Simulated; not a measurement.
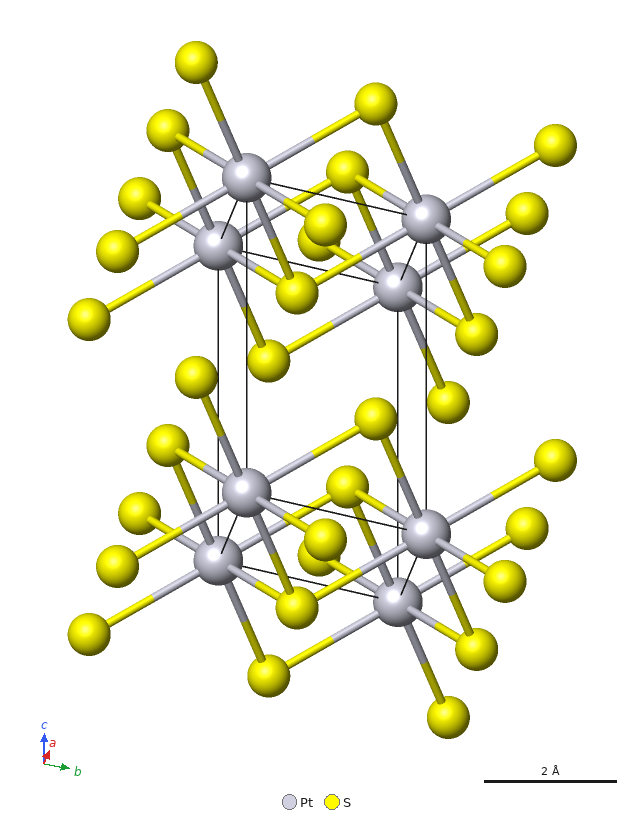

The image is a ball-and-stick drawing of a crystal, viewed from a general direction. The wireframe shows the conventional unit cell. A few atoms beyond the faces are included.

PtS₂, space group P-3m1 (No. 164), a = 3.44 Å, b = 3.44 Å, c = 5.04 Å, α = 90.00°, β = 90.00°, γ = 120.00°.

The numbers come from an electronic-structure code, DFT PBE, scalar-relativistic, plane waves, PAW, using a kinetic-energy cutoff of 420 eV, k-grid 12×12×8, Gaussian smearing of 0.05 eV, no spin polarisation.

Predict the gap.

A semiconductor at this level, with a gap of 0.70 eV on the k-mesh (the true edges may lie between mesh points, so the gap can be somewhat smaller).

Under what pressure is the structure?

The computed pressure is 13.8 GPa (compressed: it would expand). The stress isn't hydrostatic: its largest component is 16.7 GPa.

The initial geometry was a structure as deposited in the Crystallography Open Database. The cell was then strained or its atoms displaced on purpose. The program was used for an electronic-structure calculation on it.

At this level of theory the run's own cell isn't at rest (compressed, at 14 GPa), so its distances can differ from those at equilibrium, the more so the softer the solid.

The PBE single point behind this (3 atoms in its input) took 3.9 s on one thread of virtual AMD Turin (Zen 5), with a peak memory of 0.43 GiB. The command was `dft run input.yaml --threads 1 --pin off --max-ram 2560MiB --backend cpu --events-out ev --progress --plain --runs-dir out`. The host was shared, so the time is rough. The program was a development build.
